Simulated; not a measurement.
# MgTaAuC2: a trial structure relaxed, part 2 of 3

Where does this trial cell of MgTaAuC2 go when cell and atoms are let free?

DFT PBE, scalar-relativistic, plane waves, PAW. The steps go on from the part before.

### Step 3. Coarse relaxation

Contents of input.yaml:

```yaml
crystal:
  lattice:
    - [4.33442085, 0.0, 0.0]
    - [0.0, 4.33442085, 0.0]
    - [0.0, 0.0, 4.20772866]
  atoms:
    - { symbol: Mg, position: [0.0, 0.0, 0.0] }
    - { symbol: Ta, position: [0.5, 0.5, 0.5] }
    - { symbol: C, position: [0.0, 0.5, 0.5] }
    - { symbol: C, position: [0.5, 0.0, 0.5] }
    - { symbol: Au, position: [0.5, 0.5, 0.0] }
basis:
  ecutwfc: 420
kpoints:
  mp_grid: { grid: [4, 4, 4] }
hamiltonian:
  xc: pbe
scf:
  occupations: { method: gaussian, width: 0.1 }
  lower_state_search: "off"
output:
  forces: true
  stress: true
  eigenvalues: true
relax:
  adjacent_minimum: "off"
  f_tol: 0.04
  max_steps: 70
  cell: { stress_tol: 0.4 }
```

Command:

```
$ dft run input.yaml --threads 1 --pin off --max-ram 2048MiB --backend cpu --events-out ev --progress --plain --runs-dir out
```

The program printed:

```text
Warning: RAYON_NUM_THREADS=1 ignored (pool sized by the plan → 1); use --threads N
Engine: dft, aarch64-unknown-linux-gnu
Pseudopotentials: kind: paw
Pseudopotential: Mg, paw, valence charge 10, recommended cutoff 420 eV (normal), Mg.paw
Pseudopotential: Ta, paw, valence charge 13, recommended cutoff 420 eV (normal), Ta.paw
Pseudopotential: C, paw, valence charge 4, recommended cutoff 420 eV (normal), C.paw
Pseudopotential: Au, paw, valence charge 19, recommended cutoff 420 eV (normal), Au.paw
Functional definition: PBE
  parameter kappa = 0.804
  parameter beta = 0.06672455060314922
  exchange = pbe_x(kappa = kappa, mu = beta*pi^2/3)
  correlation = pbe_c(beta = beta)
Crystal: 5 atoms, lattice volume = 79.051 Å³
Basis set: ecut = 420 eV, 1527 PW (Γ), exchange–correlation on 60×60×60 points (8 copies of the dense FFT grid, shifted against one another)
Bands: 30, of which v1, the nominal top of the filled ones, is band 25 counted from 1 (24 counted from 0)
Symmetry: 16 space group operations
Space group: P4/mmm (ITA 123), of the structure as read, at distance tolerance 4.3e-5 Å
k-points: 18 of 64
Non-local potential: Mg, projectors of the file, l = 0: 3, l = 1: 2, l = 2: 1
Non-local potential: Ta, projectors of the file, l = 0: 3, l = 1: 2, l = 2: 2, l = 3: 1
Non-local potential: C, projectors of the file, l = 0: 2, l = 1: 2, l = 2: 1
Non-local potential: Au, projectors of the file, l = 0: 3, l = 1: 2, l = 2: 2, l = 3: 1
PAW form: soft (Blöchl's): semilocal exchange-correlation on the pseudo side does not see the compensation charge
PAW one-centre angular grid: Mg, 110 points (default); XC on 64 Gauss nodes
PAW one-centre angular grid: Ta, 590 points (default); XC on 64 Gauss nodes
PAW one-centre angular grid: C, 110 points (default); XC on 64 Gauss nodes
PAW one-centre angular grid: Au, 590 points (default); XC on 64 Gauss nodes
Initial density: superposition of atomic densities (neutral atoms: chi_scale 0, normalization atom), corrected by the library's trained network
Initial wavefunctions: pseudopotential atomic-orbital guess
Functional: x = pbe(κ = 0.804, μ = 0.2195149727645171), c = pbe(β = 0.06672455060314922)
SCF iter   1: F=—  HF=-25496.750461 eV  |F-HF|=—  |Δ(HF+E_count)|=         —  Δρ=1.17e-2  dr2=1.40e-1  ethr=1.77e-3  ⟨swp⟩=5.8  Hψ=2169  notcnv=0
preconditioner: auto → Kerker (q_TF=auto, 2.528 Å⁻¹)  [metal: Δε(μ)=0.063 eV  Ē_g=7.666 eV  σ=0.100 eV  W_gap=0.35  n_scr=18 (ndim 8)  ℏωp=21.3 eV  f_vac=0.000  D(μ)=4.32/eV (n_scr^D=32)]
SCF iter   2: F=—  HF=-25496.728244 eV  |F-HF|=—  |Δ(HF+E_count)|=   2.22e-2  Δρ=6.41e-3  dr2=4.16e-2  ethr=2.80e-4  ⟨swp⟩=1.4  Hψ=716  notcnv=0
SCF iter   3: F=—  HF=-25496.717186 eV  |F-HF|=—  |Δ(HF+E_count)|=   1.11e-2  Δρ=1.34e-3  dr2=4.22e-3  ethr=8.32e-5  ⟨swp⟩=2.1  Hψ=716  notcnv=0
SCF iter   4: F=—  HF=-25496.715911 eV  |F-HF|=—  |Δ(HF+E_count)|=   1.28e-3  Δρ=5.30e-4  dr2=5.25e-4  ethr=8.43e-6  ⟨swp⟩=2.1  Hψ=776  notcnv=0
SCF iter   5: F=—  HF=-25496.715774 eV  |F-HF|=—  |Δ(HF+E_count)|=   1.37e-4  Δρ=1.73e-4  dr2=4.40e-5  ethr=1.05e-6  ⟨swp⟩=2.0  Hψ=737  notcnv=0
SCF iter   6: F=—  HF=-25496.715770 eV  |F-HF|=—  |Δ(HF+E_count)|=   4.48e-6  Δρ=4.94e-5  dr2=2.45e-6  ethr=8.80e-8  ⟨swp⟩=2.0  Hψ=733  notcnv=0  defer=1
SCF iter   7: F=-25496.715771 eV  HF=-25496.715771 eV  |F-HF|=5.89e-8  |Δ(HF+E_count)|=   1.33e-6  Δρ=1.07e-5  dr2=7.90e-8  ethr=2.00e-10  ⟨swp⟩=6.3  Hψ=2585  notcnv=0
SCF 1 converged in 7 iterations: F = -25496.715771 eV  dr2 = 7.90e-8
relax step   1: F+E_penalty+E_count = -25496.71577094 eV  Δ(F+E_penalty+E_count) = +0.000e0 eV  max|allowed force component| = 6.078e-29 eV/Å  Δτ_max = 0.0000 Å  P = +30.839 GPa  Ω = 79.051 Å³  (7 SCF iters, dr2 threshold 1.00e-7 eV, accepted)
Crystal: 5 atoms, lattice volume = 82.260 Å³
Basis set: ecut = 420 eV, 1615 PW (Γ), exchange–correlation on 60×60×60 points (8 copies of the dense FFT grid, shifted against one another)
Initial density: handed on by an earlier stage of this run
Initial wavefunctions: those handed on with the density
iter 1 solved again at ethr=1.40e-3 eV; its pass at ethr=3.10e-3 eV (dr2=7.00e-1 eV) is discarded
SCF iter   1: F=—  HF=-25498.933201 eV  |F-HF|=—  |Δ(HF+E_count)|=         —  Δρ=2.07e-2  dr2=6.95e-1  ethr=1.40e-3  ⟨swp⟩=1.0  Hψ=2728  notcnv=0
preconditioner: auto → Kerker (q_TF=auto, 2.511 Å⁻¹)  [metal: Δε(μ)=0.100 eV  Ē_g=7.308 eV  σ=0.100 eV  W_gap=0.49  n_scr=26 (ndim 8)  ℏωp=20.9 eV  f_vac=0.000  D(μ)=4.20/eV (n_scr^D=32)]
SCF iter   2: F=—  HF=-25498.852445 eV  |F-HF|=—  |Δ(HF+E_count)|=   8.08e-2  Δρ=4.98e-3  dr2=4.20e-2  ethr=1.39e-3  ⟨swp⟩=1.7  Hψ=577  notcnv=0
SCF iter   3: F=—  HF=-25498.846745 eV  |F-HF|=—  |Δ(HF+E_count)|=   5.70e-3  Δρ=2.95e-3  dr2=1.65e-2  ethr=8.39e-5  ⟨swp⟩=1.3  Hψ=701  notcnv=0
SCF iter   4: F=—  HF=-25498.842603 eV  |F-HF|=—  |Δ(HF+E_count)|=   4.14e-3  Δρ=9.06e-4  dr2=8.72e-4  ethr=3.31e-5  ⟨swp⟩=2.1  Hψ=750  notcnv=0
SCF iter   5: F=—  HF=-25498.842403 eV  |F-HF|=—  |Δ(HF+E_count)|=   2.00e-4  Δρ=2.28e-4  dr2=7.74e-5  ethr=1.74e-6  ⟨swp⟩=2.1  Hψ=787  notcnv=0
SCF iter   6: F=—  HF=-25498.842467 eV  |F-HF|=—  |Δ(HF+E_count)|=   6.40e-5  Δρ=1.28e-4  dr2=2.46e-5  ethr=1.55e-7  ⟨swp⟩=2.4  Hψ=704  notcnv=0
SCF iter   7: F=—  HF=-25498.842468 eV  |F-HF|=—  |Δ(HF+E_count)|=   8.36e-7  Δρ=4.43e-5  dr2=2.49e-6  ethr=4.91e-8  ⟨swp⟩=2.0  Hψ=612  notcnv=0
SCF iter   8: F=-25498.842468 eV  HF=-25498.842468 eV  |F-HF|=6.46e-9  |Δ(HF+E_count)|=   5.70e-8  Δρ=1.09e-5  dr2=1.22e-7  ethr=1.00e-9  ⟨swp⟩=6.7  Hψ=2184  notcnv=0
SCF 2 converged in 8 iterations: F = -25498.842468 eV  dr2 = 1.22e-7
relax step   2: F+E_penalty+E_count = -25498.84246814 eV  Δ(F+E_penalty+E_count) = -2.127e0 eV  max|allowed force component| = 6.966e-29 eV/Å  Δτ_max = 0.0000 Å  P = +18.388 GPa  Ω = 82.260 Å³  energy of the carried Pulay correction = -3.478e-3 eV  (8 SCF iters, dr2 threshold 5.00e-7 eV, accepted)
Crystal: 5 atoms, lattice volume = 84.391 Å³
Basis set: ecut = 420 eV, 1679 PW (Γ), exchange–correlation on 60×60×60 points (8 copies of the dense FFT grid, shifted against one another)
iter 1 solved again at ethr=5.95e-4 eV; its pass at ethr=3.10e-3 eV (dr2=2.98e-1 eV) is discarded
SCF iter   1: F=—  HF=-25500.331101 eV  |F-HF|=—  |Δ(HF+E_count)|=         —  Δρ=1.28e-2  dr2=2.95e-1  ethr=5.95e-4  ⟨swp⟩=1.0  Hψ=2729  notcnv=0
preconditioner: auto → Resta (q_TF=auto, 2.500 Å⁻¹)  ε∞=9.7  [insulator: Δε(μ)=0.120 eV  Ē_g=7.007 eV  σ=0.100 eV  W_gap=0.54  n_scr=26 (ndim 8)  ℏωp=20.6 eV  f_vac=0.000  D(μ)=3.11/eV (n_scr^D=26)  ε∞_Penn≈9.7]
SCF iter   2: F=—  HF=-25500.284604 eV  |F-HF|=—  |Δ(HF+E_count)|=   4.65e-2  Δρ=4.65e-3  dr2=4.24e-2  ethr=5.90e-4  ⟨swp⟩=1.6  Hψ=567  notcnv=0
preconditioner: auto → Kerker (q_TF=auto, 2.500 Å⁻¹)  [metal: Δε(μ)=0.044 eV  Ē_g=6.942 eV  σ=0.100 eV  W_gap=0.25  n_scr=26 (ndim 8)  ℏωp=20.6 eV  f_vac=0.000  D(μ)=5.38/eV (n_scr^D=56)]
SCF iter   3: F=—  HF=-25500.277330 eV  |F-HF|=—  |Δ(HF+E_count)|=   7.27e-3  Δρ=2.53e-3  dr2=1.11e-2  ethr=8.49e-5  ⟨swp⟩=1.2  Hψ=691  notcnv=0
SCF iter   4: F=—  HF=-25500.275793 eV  |F-HF|=—  |Δ(HF+E_count)|=   1.54e-3  Δρ=1.63e-3  dr2=4.16e-3  ethr=2.22e-5  ⟨swp⟩=2.0  Hψ=725  notcnv=0
SCF iter   5: F=—  HF=-25500.275237 eV  |F-HF|=—  |Δ(HF+E_count)|=   5.56e-4  Δρ=2.96e-4  dr2=1.49e-4  ethr=8.31e-6  ⟨swp⟩=1.4  Hψ=554  notcnv=0
SCF iter   6: F=—  HF=-25500.275327 eV  |F-HF|=—  |Δ(HF+E_count)|=   9.02e-5  Δρ=3.49e-4  dr2=1.52e-4  ethr=2.99e-7  ⟨swp⟩=2.1  Hψ=756  notcnv=0
SCF iter   7: F=—  HF=-25500.275315 eV  |F-HF|=—  |Δ(HF+E_count)|=   1.27e-5  Δρ=6.35e-5  dr2=7.63e-6  ethr=2.99e-7  ⟨swp⟩=1.4  Hψ=547  notcnv=0
SCF iter   8: F=-25500.275315 eV  HF=-25500.275315 eV  |F-HF|=6.23e-8  |Δ(HF+E_count)|=   3.17e-9  Δρ=1.36e-5  dr2=2.79e-7  ethr=1.00e-9  ⟨swp⟩=5.4  Hψ=2174  notcnv=0
SCF 3 converged in 8 iterations: F = -25500.275315 eV  dr2 = 2.79e-7
relax step   3: F+E_penalty+E_count = -25500.27531457 eV  Δ(F+E_penalty+E_count) = -1.433e0 eV  max|allowed force component| = 2.353e-28 eV/Å  Δτ_max = 0.0000 Å  P = +10.787 GPa  Ω = 84.391 Å³  energy of the carried Pulay correction = -5.801e-3 eV  (8 SCF iters, dr2 threshold 5.00e-7 eV, accepted)
[... from here on, the SCF cycles and remarks between the steps are left out ...]
relax step   4: F+E_penalty+E_count = -25501.22819056 eV  Δ(F+E_penalty+E_count) = -9.529e-1 eV  max|allowed force component| = 1.223e-28 eV/Å  Δτ_max = 0.0000 Å  P = +6.658 GPa  Ω = 85.571 Å³  energy of the carried Pulay correction = -7.174e-3 eV  (6 SCF iters, dr2 threshold 5.00e-7 eV, accepted)
relax step   5: F+E_penalty+E_count = -25501.72558315 eV  Δ(F+E_penalty+E_count) = -4.974e-1 eV  max|allowed force component| = 1.018e-29 eV/Å  Δτ_max = 0.0000 Å  P = +3.666 GPa  Ω = 86.792 Å³  energy of the carried Pulay correction = -8.570e-3 eV  (6 SCF iters, dr2 threshold 5.00e-7 eV, accepted)
relax step   6: F+E_penalty+E_count = -25501.85270274 eV  Δ(F+E_penalty+E_count) = -1.271e-1 eV  max|allowed force component| = 3.306e-28 eV/Å  Δτ_max = 0.0000 Å  P = -1.873 GPa  Ω = 90.809 Å³  energy of the carried Pulay correction = -1.250e-2 eV  (7 SCF iters, dr2 threshold 5.00e-7 eV, accepted)
relax step   7: F+E_penalty+E_count = -25501.86716427 eV  Δ(F+E_penalty+E_count) = -1.446e-2 eV  max|allowed force component| = 2.722e-30 eV/Å  Δτ_max = 0.0000 Å  P = -0.221 GPa  Ω = 89.478 Å³  energy of the carried Pulay correction = -1.130e-2 eV  (6 SCF iters, dr2 threshold 5.00e-7 eV, accepted)
relax step   8: F+E_penalty+E_count = -25501.86781419 eV  Δ(F+E_penalty+E_count) = -6.499e-4 eV  max|allowed force component| = 1.739e-29 eV/Å  Δτ_max = 0.0000 Å  P = -0.001 GPa  Ω = 89.305 Å³  energy of the carried Pulay correction = -1.115e-2 eV  (6 SCF iters, dr2 threshold 5.00e-7 eV, accepted)
relax step   9: F+E_penalty+E_count = -25501.98796864 eV  Δ(F+E_penalty+E_count) = -1.202e-1 eV  max|allowed force component| = 3.013e-29 eV/Å  Δτ_max = 0.0000 Å  P = +1.362 GPa  Ω = 89.305 Å³  stress off target by 3.67e0 GPa  SCF on the basis re-selected at this cell (its energy is not comparable with the rows above)  (6 SCF iters)
relax step  10: F+E_penalty+E_count = -25502.00374574 eV  Δ(F+E_penalty+E_count) = -1.578e-2 eV  max|allowed force component| = 1.073e-28 eV/Å  Δτ_max = 0.0000 Å  P = +0.327 GPa  Ω = 90.374 Å³  energy of the carried Pulay correction = -8.788e-4 eV  (6 SCF iters, dr2 threshold 5.00e-7 eV, accepted)
relax step  11: F+E_penalty+E_count = -25502.00455990 eV  Δ(F+E_penalty+E_count) = -8.142e-4 eV  max|allowed force component| = 2.631e-28 eV/Å  Δτ_max = 0.0000 Å  P = -0.018 GPa  Ω = 90.758 Å³  energy of the carried Pulay correction = -1.214e-3 eV  (6 SCF iters, dr2 threshold 5.00e-7 eV, accepted)
iter 1 solved again at ethr=9.35e-8 eV; its pass at ethr=3.10e-3 eV (dr2=4.68e-5 eV) is discarded
SCF iter   1: F=—  HF=-25502.005420 eV  |F-HF|=—  |Δ(HF+E_count)|=         —  Δρ=1.84e-4  dr2=1.17e-6  ethr=9.35e-8  ⟨swp⟩=3.7  Hψ=3452  notcnv=0
preconditioner: auto → Kerker (q_TF=auto, 2.470 Å⁻¹)  [metal: Δε(μ)=0.028 eV  Ē_g=6.381 eV  σ=0.100 eV  W_gap=0.15  n_scr=28 (ndim 8)  ℏωp=19.9 eV  f_vac=0.001  D(μ)=3.19/eV (n_scr^D=28)]
SCF iter   2: F=—  HF=-25502.005706 eV  |F-HF|=—  |Δ(HF+E_count)|=   2.86e-4  Δρ=9.38e-5  dr2=2.82e-7  ethr=2.35e-9  ⟨swp⟩=2.0  Hψ=809  notcnv=0
SCF iter   3: F=—  HF=-25502.005781 eV  |F-HF|=—  |Δ(HF+E_count)|=   7.48e-5  Δρ=4.49e-6  dr2=8.84e-9  ethr=5.63e-10  ⟨swp⟩=2.0  Hψ=779  notcnv=0
iter 4 did not close the SCF: its close was put off for the readings that it lacked (scf_convergence_deferred on its scf_iter line)
SCF iter   4: F=-25502.005781 eV  HF=-25502.005781 eV  |F-HF|=6.18e-11  |Δ(HF+E_count)|=   1.00e-7  Δρ=9.03e-7  dr2=1.89e-9  ethr=1.77e-11  ⟨swp⟩=2.0  Hψ=789  notcnv=0
iter 5 did not close the SCF: its close was put off for the readings that it lacked (scf_convergence_deferred on its scf_iter line)
SCF iter   5: F=-25502.005781 eV  HF=-25502.005781 eV  |F-HF|=5.46e-11  |Δ(HF+E_count)|=  4.91e-10  Δρ=4.19e-7  dr2=4.26e-10  ethr=3.77e-12  ⟨swp⟩=2.0  Hψ=702  notcnv=0
SCF iter   6: F=-25502.005781 eV  HF=-25502.005781 eV  |F-HF|=3.64e-12  |Δ(HF+E_count)|=  1.64e-10  Δρ=1.21e-7  dr2=1.80e-11  ethr=1.00e-12  ⟨swp⟩=2.1  Hψ=1706  notcnv=0
SCF 12 converged in 6 iterations: F = -25502.005781 eV  dr2 = 1.80e-11
relax step  12: F+E_penalty+E_count = -25502.00578137 eV  Δ(F+E_penalty+E_count) = -1.221e-3 eV  max|allowed force component| = 3.089e-28 eV/Å  Δτ_max = 0.0000 Å  P = -0.019 GPa  Ω = 90.758 Å³  stress off target by 5.62e-2 GPa  SCF on the basis re-selected at this cell (its energy is not comparable with the rows above)  (6 SCF iters)
basis re-selected at this cell: Δ(F+E_penalty+E_count) = -1.221e-3 eV, ΔP = -0.001 GPa vs the last step (what re-selecting the basis moved, of the pressure what is left beyond the Pulay correction that the steps carried, after the strain that the cell walked since its last selection, with what the two solves' SCF thresholds leave and, on support functions, any second-order correction that the steps lacked; it is no measure of the basis error at this ecutwfc). This SCF's stress stands 5.62e-2 GPa from its target on what of the cell is left free (relax.cell.stress_tol is 4.00e-1 GPa) and its largest allowed force component is 3.09e-28 eV/Å (relax.f_tol is 4.00e-2 eV/Å): within both
SCF converged after 6 iterations
Free energy (F): -25502.005781 eV
Harris-Foulkes:  -25502.005781 eV  (|F-HF|=3.64e-12)
Internal energy: -25501.989835 eV  (E = F + TS)
E sigma→0 (E₀):  -25501.997808 eV
Entropy (-TS):   -0.015946 eV (-3.189 meV/atom)
Fermi energy:    9.755854 eV
--- Per-component energies (eV) ---
  E_band       = -944.191215
  E_kinetic    = 1207.853838
  E_local      = -5485.512924  (includes V_loc(G=0)·N_el)
  E_nonlocal   = 238.980774
  E_hartree    = 2119.637534
  E_xc         = -566.407588
  E_vxc        = -628.586189  (∫ρ·V_xc dr)
  E_paw        = -18593.079302  (= ΣΔE_a)
  E_vpaw       = -516.203201  (= ΣTr[D̂ρ^β])
  E_aug_tail   = 0.001610  (compensation charges beyond the density's cutoff)
  E_ewald      = -4423.463776
  E_smearing   = -0.015946  (= −TS)
  E_closure    = 0.000000  (closes the sum)
  Σ components = -25502.005781   (vs F -25502.005781, Δ=0.00e0)
--- Forces (eV/Å), atoms counted from 1 ---
  atom   1  Mg     0.00000000     0.00000000     0.00000000
  atom   2  Ta    -0.00000000    -0.00000000     0.00000000
  atom   3  C     -0.00000000     0.00000000     0.00000000
  atom   4  C     -0.00000000    -0.00000000     0.00000000
  atom   5  Au     0.00000000    -0.00000000    -0.00000000
  max |Σ_I F_I| component: 5.07e-28 eV/Å
--- Stress (GPa, compression-positive) ---
       -0.056153      -0.000000      -0.000000
       -0.000000      -0.056153      -0.000000
       -0.000000      -0.000000       0.054214
  P = ⅓ Tr σ = -0.0194 GPa (-0.194 kbar)
--- Band table (eV; the first three rows and the last of 18) ---
  k-point 0: bands = ["-96.1283", "-67.5040", "-57.7256", "-47.6323", "-47.5252", "-47.5252", "-34.2697", "-34.2512", "-34.2512", "-24.3999", "-24.3595", "-24.3595", "-1.5532", "0.2021", "3.9002", "4.2557", "5.1043", "5.1043", "5.1909", "5.3607", "6.9638", "8.3894", "8.3894", "9.9897", "11.0514", "11.2330", "11.2330", "11.5813", "11.5813", "13.4173"]
  k-point 1: bands = ["-96.1283", "-67.5040", "-57.7259", "-47.6313", "-47.5252", "-47.5252", "-34.2697", "-34.2512", "-34.2512", "-24.4103", "-24.3597", "-24.3597", "-1.4856", "0.2162", "3.7232", "4.4650", "5.1163", "5.2050", "5.2050", "5.3662", "7.6816", "8.5124", "8.5124", "10.0661", "10.7229", "10.7229", "11.0295", "11.2586", "11.2586", "12.2056"]
  k-point 2: bands = ["-96.1283", "-67.5040", "-57.7261", "-47.6303", "-47.5252", "-47.5252", "-34.2697", "-34.2512", "-34.2512", "-24.4207", "-24.3599", "-24.3599", "-1.4156", "0.2304", "3.4028", "5.0335", "5.0438", "5.3123", "5.3123", "5.3717", "8.6313", "8.7276", "8.7276", "9.9935", "9.9935", "10.1388", "10.2243", "11.0076", "11.2649", "11.2649"]
  k-point 17: bands = ["-96.1283", "-67.5040", "-57.7262", "-47.6302", "-47.5259", "-47.5259", "-34.2696", "-34.2516", "-34.2516", "-24.4153", "-24.3760", "-24.3760", "1.2770", "1.2770", "4.6688", "4.8534", "5.1742", "5.1913", "5.4137", "5.4137", "5.5245", "5.8217", "6.2843", "6.2843", "7.2936", "9.2159", "11.3301", "11.7002", "11.7002", "12.2025"]
--- Relaxed structure (10 steps of the walk, 10 accepted, 2 SCFs on fresh bases) ---
  F+E_penalty+E_count = -25502.00578137 eV   max|allowed force component| = 3.089e-28 eV/Å   (the final SCF, on the basis selected at the relaxed cell)
  cell:  # Å, volume = 90.7578 Å³
    - [4.122141025827139, 1.2946863254615628e-33, 0.0]
    - [1.2946863254615628e-33, 4.122141025827139, 0.0]
    - [0.0, 0.0, 5.3411907898332736]
  atoms:
    - { symbol: Mg, position: [-6.391638426199355e-36, 2.121867746375754e-36, 0.0] }
    - { symbol: Ta, position: [0.5, 0.5, 0.5000000000000001] }
    - { symbol: C, position: [2.6338930921269725e-36, 0.5, 0.5000000000000001] }
    - { symbol: C, position: [0.5, -8.899694780811168e-36, 0.5000000000000001] }
    - { symbol: Au, position: [0.5, 0.5, 0.0] }
```

Wall time 38 s (1 thread of Arm Neoverse V2, shared host); peak memory 0.39 GiB.

Step by step:

| step | E - E(step 1) (eV/cell) | largest force component (eV/Å) | pressure (GPa) | volume (Å³) |
| --- | --- | --- | --- | --- |
| 1 | 0.0000 | 0.0000 | 30.84 | 79.05 |
| 2 | -2.1267 | 0.0000 | 18.39 | 82.26 |
| 3 | -3.5595 | 0.0000 | 10.79 | 84.39 |
| 4 | -4.5124 | 0.0000 | 6.66 | 85.57 |
| 5 | -5.0098 | 0.0000 | 3.67 | 86.79 |
| 6 | -5.1369 | 0.0000 | -1.87 | 90.81 |
| 7 | -5.1514 | 0.0000 | -0.22 | 89.48 |
| 8 | -5.1520 | 0.0000 | 0.00 | 89.31 |
| 9 | -5.2722 | 0.0000 | 1.36 | 89.31 |
| 10 | -5.2880 | 0.0000 | 0.33 | 90.37 |
| 11 | -5.2888 | 0.0000 | -0.02 | 90.76 |
| 12 | -5.2900 | 0.0000 | -0.02 | 90.76 |

Step 1 is the start. Steps 9, 12 each repeat the geometry before them on a plane-wave basis chosen anew, so the energy can jump there without any move.

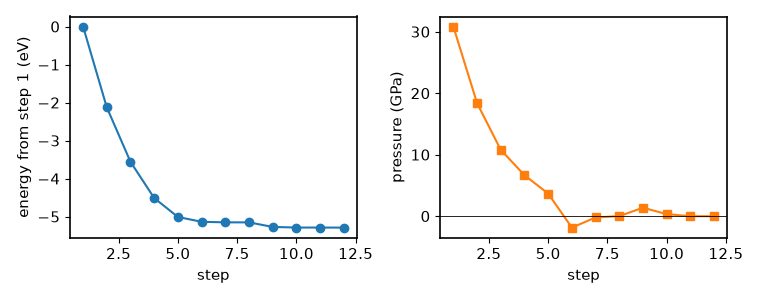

Energy and pressure along the relaxation.

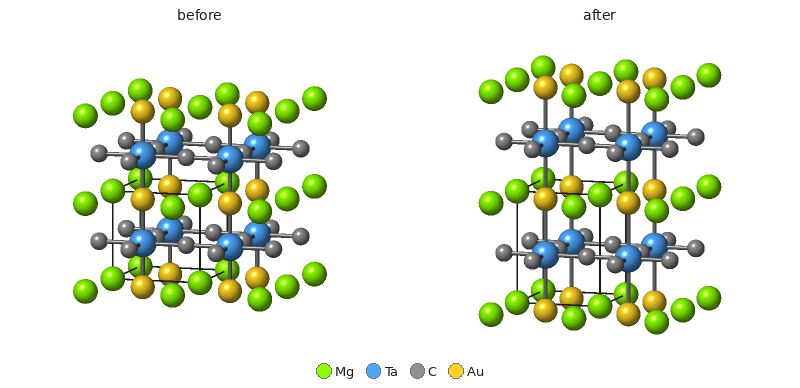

Before and after, at one scale.

|  | before | after | change |
| --- | --- | --- | --- |
| a (Å) | 4.334 | 4.122 | -4.9 % |
| b (Å) | 4.334 | 4.122 | -4.9 % |
| c (Å) | 4.208 | 5.341 | +26.9 % |
| volume (Å³/atom) | 15.81 | 18.15 | +14.8 % |
| shortest distance (Å) | 2.104 | 2.061 | -2.0 % |
| space group (0.01 Å) | P4/mmm | P4/mmm | same |

The run keeps the 16 symmetry operations of the start, so it could not have lowered the symmetry.

(Part 2 of 3 ends here.)
